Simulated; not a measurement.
Run report: Pd, single-point calculation

The run: single-point calculation of Pd (Fm-3m, 1 atom in the cell). Method and program: DFT, r2SCAN, plane waves, PAW, no spin polarisation.

The structure derives from an entry of the Crystallography Open Database. The geometry comes from this level: r2SCAN. Figures and captions count atoms from 1; the log counts them from 0 in places.

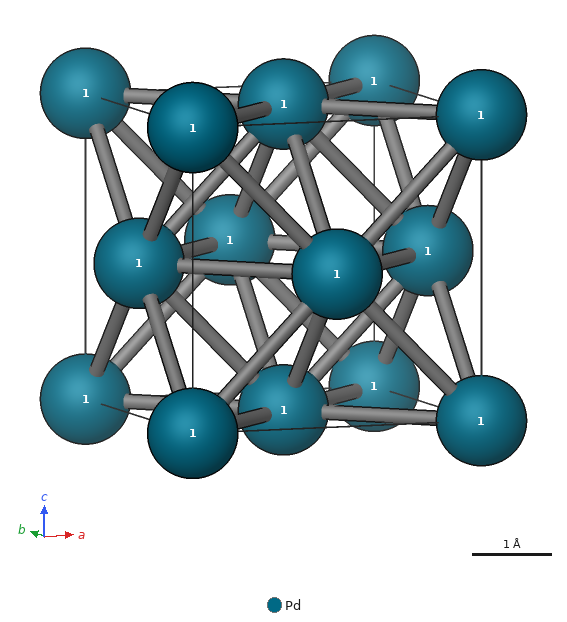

**Figure 1.** The structure as given in the input (ball-and-stick view of the cell 4 times as large as that of the calculation, set on its symmetry axes, seen slightly off an axis; atoms are numbered from 1 in the order of the input). Near neighbours in the crystal (not all of them lie inside the picture): Pd has 12 Pd at 2.76 Å.

### The input
```yaml
crystal:
  lattice:
    - [0.0, 1.9528092299, 1.9528092299]
    - [1.9528092299, 0.0, 1.9528092299]
    - [1.9528092299, 1.9528092299, 0.0]
  atoms:
    - { symbol: Pd, position: [0.0, 0.0, 0.0] }
kpoints:
  mp_grid: { grid: [12, 12, 12] }
  band_path:
    path:
      - [0.0, 0.0, 0.0]
      - [0.5, 0.0, 0.5]
      - [0.625, 0.25, 0.625]
      - [0.375, 0.375, 0.75]
      - [0.5, 0.5, 0.5]
      - [0.5, 0.25, 0.75]
      - [0.15, 0.15, 0.15]
    npoints: 1
hamiltonian:
  xc: r2scan
scf:
  occupations: { method: fermi_dirac, width: 0.02 }
  n_extra_bands: 4
output:
  forces: true
  stress: true
  eigenvalues: true
  write_density: true
  write_potential: true
  elf: true
  volumetric_format: npy
```

Run on 1 thread of Arm Neoverse V2, 112 GiB of memory available, shared host.

Launched with:
```bash
dft run input.yaml --threads 1 --pin off --max-ram 2304MiB --backend cpu --events-out ev --progress --plain --runs-dir out
```

### What the program printed
```
scf.n_extra_bands = 4 over 9 filled bands (N_el = 18.0): the run solves 13 bands
Engine: dft, aarch64-unknown-linux-gnu
Pseudopotentials: kind: paw
Pseudopotential: Pd, paw, valence charge 18, recommended cutoff 500 eV (meta_gga), Pd.paw
Functional definition: r2SCAN
  parameter k0 = 0.174
  parameter k1 = 0.065
  parameter a1 = 4.9479
  exchange = r2scan_x(k0 = k0, k1 = k1, a1 = a1)
  correlation = r2scan_c
Crystal: 1 atoms, lattice volume = 14.894 Å³
Basis set: ecut = 500 eV, 339 PW (Γ), exchange–correlation on 96×96×96 points (64 copies of the dense FFT grid, shifted against one another)
Bands: 13, of which v1, the nominal top of the filled ones, is band 9 counted from 1 (8 counted from 0)
Symmetry: 48 space group operations
Space group: Fm-3m (ITA 225), of the structure as read, at distance tolerance 2.5e-5 Å
k-points: 72 of 1728
Non-local potential: Pd, projectors of the file, l = 0: 2, l = 1: 2, l = 2: 2, l = 3: 1
PAW form: soft (Blöchl's): semilocal exchange-correlation on the pseudo side does not see the compensation charge
PAW frozen core: Pd, regenerated for the run's functional (the file was generated under x = pbe(κ = 0.804, μ = 0.2195149727645171), c = pbe(β = 0.06672455060314922))
PAW one-centre angular grid: Pd, 590 points (default); XC on 160 Gauss nodes
Initial density: superposition of atomic densities (neutral atoms: chi_scale 0, normalization atom), corrected by the library's trained network
Initial wavefunctions: pseudopotential atomic-orbital guess
Functional: x = r2scan, c = r2scan; τ floored in thin density (d = 2e-4 eV/Å³)
SCF iter   1: F=—  HF=-6985.729190 eV  |F-HF|=—  |Δ(HF+E_count)|=         —  Δρ=2.02e-2  dr2=4.14e-2  dr2_τ=9.84e-3  ethr=1.77e-3  ⟨swp⟩=5.9  Hψ=5428  notcnv=0
preconditioner: auto → none  [metal: Δε(μ)=0.011 eV  Ē_g=14.758 eV  σ=0.020 eV  W_gap=0.14  n_scr=8 (ndim 8)  ℏωp=30.4 eV  f_vac=0.000  D(μ)=3.49/eV (n_scr^D=64)  sad-step TF]
SCF iter   2: F=—  HF=-6985.738583 eV  |F-HF|=—  |Δ(HF+E_count)|=   9.39e-3  Δρ=9.30e-3  dr2=3.96e-3  dr2_τ=9.34e-4  ethr=2.30e-4  ⟨swp⟩=2.0  Hψ=1784  notcnv=0
SCF iter   3: F=—  HF=-6985.740251 eV  |F-HF|=—  |Δ(HF+E_count)|=   1.67e-3  Δρ=4.44e-3  dr2=2.51e-3  dr2_τ=1.37e-4  ethr=2.20e-5  ⟨swp⟩=2.9  Hψ=1839  notcnv=0
SCF iter   4: F=—  HF=-6985.739886 eV  |F-HF|=—  |Δ(HF+E_count)|=   3.65e-4  Δρ=1.09e-3  dr2=1.83e-4  dr2_τ=4.09e-6  ethr=1.39e-5  ⟨swp⟩=2.8  Hψ=1537  notcnv=0
SCF iter   5: F=—  HF=-6985.739887 eV  |F-HF|=—  |Δ(HF+E_count)|=   1.03e-6  Δρ=3.23e-4  dr2=1.19e-5  dr2_τ=7.52e-7  ethr=1.02e-6  ⟨swp⟩=2.2  Hψ=1357  notcnv=0
SCF iter   6: F=—  HF=-6985.739887 eV  |F-HF|=—  |Δ(HF+E_count)|=   1.91e-7  Δρ=1.25e-4  dr2=2.02e-6  dr2_τ=8.15e-8  ethr=6.59e-8  ⟨swp⟩=1.6  Hψ=1075  notcnv=0
SCF iter   7: F=—  HF=-6985.739887 eV  |F-HF|=—  |Δ(HF+E_count)|=   3.79e-7  Δρ=4.21e-5  dr2=2.39e-7  dr2_τ=7.02e-9  ethr=1.12e-8  ⟨swp⟩=2.0  Hψ=1298  notcnv=0
SCF iter   8: F=-6985.739887 eV  HF=-6985.739887 eV  |F-HF|=1.01e-8  |Δ(HF+E_count)|=   4.14e-8  Δρ=1.09e-5  dr2=1.55e-8  dr2_τ=5.20e-10  ethr=5.56e-10  ⟨swp⟩=7.1  Hψ=4693  notcnv=0
SCF 1 converged in 8 iterations: F = -6985.739887 eV  dr2 = 1.55e-8
  greatest PAW one-centre occupation: 1.003 electrons in one spin orbital (limit 2), on the Pd atom at site 0 (counted from 0), in its partial waves of l = 0
NSCF: frozen V_eff on 7 k-points
SCF converged after 8 iterations
Free energy (F): -6985.739887 eV
Harris-Foulkes:  -6985.739887 eV  (|F-HF|=1.01e-8)
Internal energy: -6985.735827 eV  (E = F + TS)
E sigma→0 (E₀):  -6985.737857 eV
Entropy (-TS):   -0.004060 eV (-4.060 meV/atom)
Fermi energy:    19.292506 eV
--- Per-component energies (eV) ---
  E_band       = -158.713399
  E_kinetic    = 515.201695
  E_local      = -1766.174271  (includes V_loc(G=0)·N_el)
  E_nonlocal   = 217.617619
  E_hartree    = 718.823740
  E_xc         = -160.279080
  E_vxc        = -232.447062  (∫ρ·V_xc dr)
  E_paw        = -3772.033271  (= ΣΔE_a)
  E_vpaw       = -347.653202  (= ΣTr[D̂ρ^β])
  E_aug_tail   = 0.000111  (compensation charges beyond the density's cutoff)
  E_vtau       = 17.087616  (kinetic-family band-sum trace: ∫τ·v_τ [+ j·A + Jᵃ·Aᵃ] dr)
  E_ewald      = -2738.440285
  E_core_change = -0.452087  (= ΣΔE_core)
  E_smearing   = -0.004060  (= −TS)
  E_closure    = -0.000000  (closes the sum)
  Σ components = -6985.739887   (vs F -6985.739887, Δ=0.00e0)
--- Forces (eV/Å), atoms counted from 1 ---
  atom   1  Pd    -0.00000000     0.00000000     0.00000000
  max |Σ_I F_I| component: 1.15e-31 eV/Å
--- Stress (GPa, compression-positive) ---
        0.067013       0.000000      -0.000000
        0.000000       0.067013       0.000000
       -0.000000       0.000000       0.067013
  P = ⅓ Tr σ = 0.0670 GPa (0.670 kbar)
--- Band table (eV; the first three rows and the last of 72) ---
  k-point 0: bands = ["-67.0959", "-31.7617", "-31.7617", "-31.7617", "12.2750", "16.4575", "16.4575", "16.4575", "18.0327", "18.0327", "37.0929", "41.9681", "41.9681"]
  k-point 1: bands = ["-67.0922", "-31.7903", "-31.7658", "-31.7658", "12.5329", "16.3722", "16.5435", "16.5435", "17.9942", "17.9942", "37.3457", "40.5178", "42.2607"]
  k-point 2: bands = ["-67.0821", "-31.8677", "-31.7769", "-31.7769", "13.2243", "16.2348", "16.7146", "16.7146", "17.9739", "17.9739", "37.2142", "38.4908", "43.0327"]
  k-point 71: bands = ["-67.0219", "-32.0384", "-32.0384", "-31.9213", "14.9716", "15.9272", "15.9272", "17.9546", "19.6249", "28.7054", "28.7054", "30.2102", "31.5001"]
```

### File bands.tsv
```
# k_distance	band_0	band_1	band_2	band_3	band_4	band_5	band_6	band_7	band_8	band_9	band_10	band_11	band_12
# fermi_ev = 19.292506
# lock_threshold_ev = 1e-6
# [0, 0, 0] at k_distance = 0.000000
# [0.5, 0, 0.5] at k_distance = 1.608756
# [0.625, 0.25, 0.625] at k_distance = 2.177537
# [0.375, 0.375, 0.75] at k_distance = 3.162694
# [0.5, 0.5, 0.5] at k_distance = 4.147852
# [0.5, 0.25, 0.75] at k_distance = 5.285414
# [0.15, 0.15, 0.15] at k_distance = 6.783803
# levels_relative_to = fermi_ev
# free_energy_ev = -6985.739887
# largest_residual_norms_ev = 2.540e-4 3.857e-4 4.161e-4 3.463e-4 2.812e-4 9.692e-4 6.280e-4 8.574e-4 1.656e-4 9.804e-4 1.043e-3 1.108e-3 7.429e-4
0.000000	-86.388430	-51.054186	-51.054186	-51.054186	-7.017500	-2.834974	-2.834974	-2.834974	-1.259783	-1.259783	17.800345	22.675614	22.675614
1.608756	-86.314517	-51.449624	-51.210783	-51.210783	-5.397047	-5.132471	-0.072877	0.330128	0.330128	3.747571	11.264244	13.892308	13.892308
2.177537	-86.316028	-51.382021	-51.298844	-51.178919	-4.743430	-4.139508	-1.921829	-0.974058	-0.127354	7.550760	8.597601	11.360497	16.639340
3.162694	-86.316028	-51.382021	-51.298844	-51.178919	-4.743430	-4.139508	-1.921829	-0.974058	-0.127354	7.550760	8.597601	11.360497	16.639340
4.147852	-86.332803	-51.471853	-51.114368	-51.114368	-5.287446	-2.907815	-2.907815	-0.010363	-0.010363	1.407203	7.695994	17.255722	21.854327
5.285414	-86.314440	-51.330865	-51.330865	-51.213828	-4.320887	-3.365258	-3.365258	-1.337866	0.332375	9.412930	9.412930	10.917670	12.207581
6.783803	-86.377009	-51.141697	-51.066710	-51.066710	-6.229475	-3.041219	-2.608210	-2.608210	-1.327223	-1.327223	18.177570	19.421189	23.561711
```

### File rho_z.tsv
```
# z_ang	rho[e/angstrom^3]
# format = dft-planar-average/11
# lattice	0.000000000	1.952809230	1.952809230
# lattice	1.952809230	0.000000000	1.952809230
# lattice	1.952809230	1.952809230	0.000000000
# sites	1
# site	46	0.000000000	0.000000000	0.000000000
0.000000	2.544131e0
0.115070	2.490131e0
0.230141	2.328832e0
0.345211	2.067088e0
0.460282	1.727546e0
0.575352	1.352712e0
0.690422	9.962268e-1
0.805493	7.043656e-1
0.920563	4.987344e-1
1.035633	3.721066e-1
1.150704	3.011285e-1
1.265774	2.648708e-1
1.380845	2.534817e-1
1.495915	2.648708e-1
1.610985	3.011285e-1
1.726056	3.721066e-1
1.841126	4.987344e-1
1.956197	7.043656e-1
2.071267	9.962268e-1
2.186337	1.352712e0
2.301408	1.727546e0
2.416478	2.067088e0
2.531549	2.328832e0
2.646619	2.490131e0
```

### File v_z.tsv
```
# z_ang	v_es[eV]	v_tot[eV]
# format = dft-planar-average/11
# xc	r2scan
# density_cutoff_ev	2000
# datasets	Pd=:simpson_from_first_knot:soft:shift=0
# lattice	0.000000000	1.952809230	1.952809230
# lattice	1.952809230	0.000000000	1.952809230
# lattice	1.952809230	1.952809230	0.000000000
# sites	1
# site	46	0.000000000	0.000000000	0.000000000
0.000000	1.155961e0	-1.548278e1
0.115070	1.558531e0	-1.502126e1
0.230141	2.704608e0	-1.369936e1
0.345211	4.434443e0	-1.165076e1
0.460282	6.551576e0	-9.034134e0
0.575352	8.885063e0	-5.994750e0
0.690422	1.131445e1	-2.652103e0
0.805493	1.374010e1	7.672509e-1
0.920563	1.602141e1	3.968585e0
1.035633	1.794772e1	6.734322e0
1.150704	1.930798e1	8.767302e0
1.265774	2.003566e1	9.812947e0
1.380845	2.024730e1	1.007798e1
1.495915	2.003566e1	9.812947e0
1.610985	1.930798e1	8.767302e0
1.726056	1.794772e1	6.734322e0
1.841126	1.602141e1	3.968585e0
1.956197	1.374010e1	7.672509e-1
2.071267	1.131445e1	-2.652103e0
2.186337	8.885063e0	-5.994750e0
2.301408	6.551576e0	-9.034134e0
2.416478	4.434443e0	-1.165076e1
2.531549	2.704608e0	-1.369936e1
2.646619	1.558531e0	-1.502126e1
```

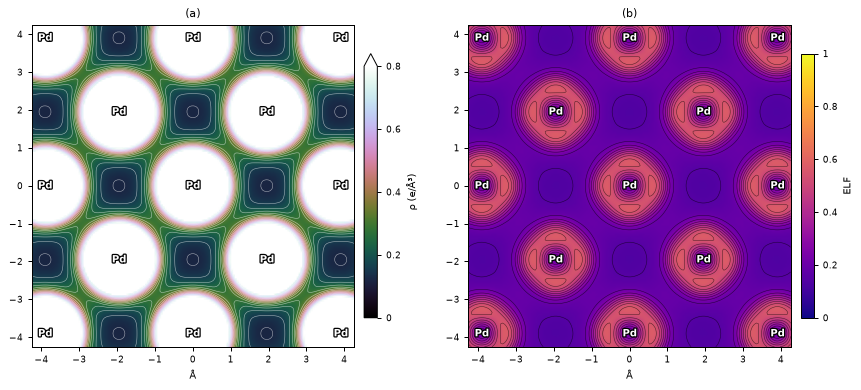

**Figure 2.** (a) valence pseudo-density; (b) electron localisation function on the (010) plane of the conventional cell. Pd–Pd (2.76 Å): the density is about 0.29 e/Å³ at the midpoint; the ELF is about 0.20 at the midpoint. Away from the nuclei the density in this plane falls to 0.12 e/Å³ at its lowest. The strong features right at Pd lie inside the PAW spheres (semicore, d or f shells) and say nothing about bonding. The fields are those of the smooth PAW valence density.

### Key numbers

```csv
quantity,value
outcome,converged
space group (tolerance 0.01 Å),Fm-3m (225)
electrons treated,18
free energy,−6985.7399 eV
Fermi energy,19.293 eV
band gap,none (metallic)
pressure,0.07 GPa
largest force (length of the vector),under 0.001 eV/Å
wall time,3 s
peak memory,0.32 GiB
```
